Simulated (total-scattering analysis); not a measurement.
# Pair distribution function of a liquid mixture of diethyl ether and H₂O

A liquid mixture of diethyl ether and H₂O at 260 K, in a periodic box of 657 atoms; classical molecular dynamics, MMFF94 bonds, angles, torsions, charges and radii (Halgren, J. Comput. Chem. 17, 490 (1996)) in harmonic and 12-6 forms; SPC/E water (Berendsen, Grigera and Straatsma, J. Phys. Chem. 91, 6269 (1987)). The density is 0.84 g/cm³ at fixed volume. All curves are averages over 8.0 ps.

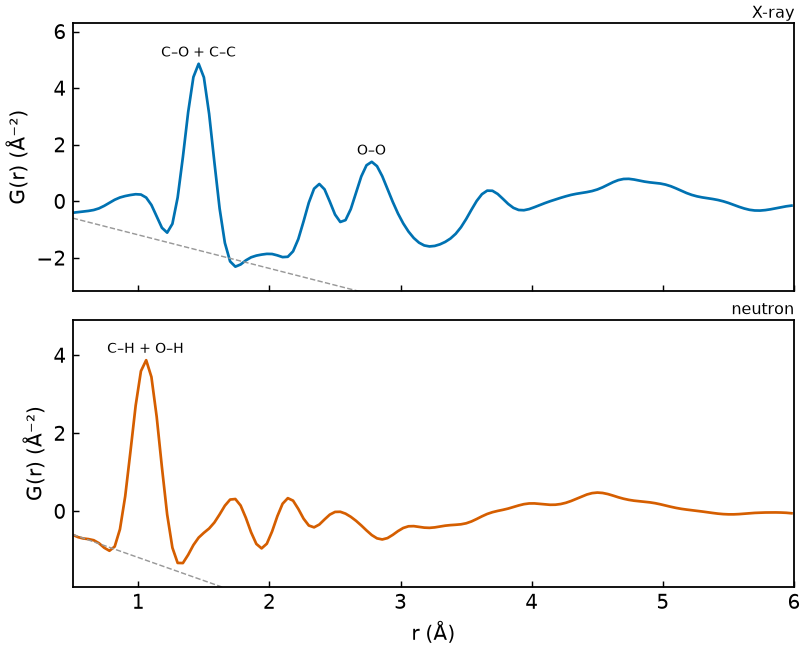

In the X-ray curve the peak at 1.46 Å comes mainly from C–O and C–C pairs together and that at 2.78 Å from O–O pairs. In the neutron curve the peak at 1.06 Å comes mainly from C–H and O–H pairs together. X-rays bring out C–O (30 % of their weight at Q = 0, 5 % for neutrons), neutrons H–H (47 % against 5 %). Hydrogen is taken as deuterium. The dashed line is −4πρ₀r, with 0.0942 atoms per Å³, which an ideal G(r) follows below the shortest distance between atoms. The curves include the broadening of a measurement up to Q = 25 Å⁻¹ with a Lorch window.

Run time: 98 s on 1 thread of Arm Neoverse V2, shared host (LAMMPS, dynamics of 48300 steps in all, H146C36O37, 657 atoms).

[The MMFF94 radii named for the starting cell were scaled by 0.96; in molecules described by MMFF94, hydrogen bound to N, O or S took a small fixed 12-6 site in their place.]
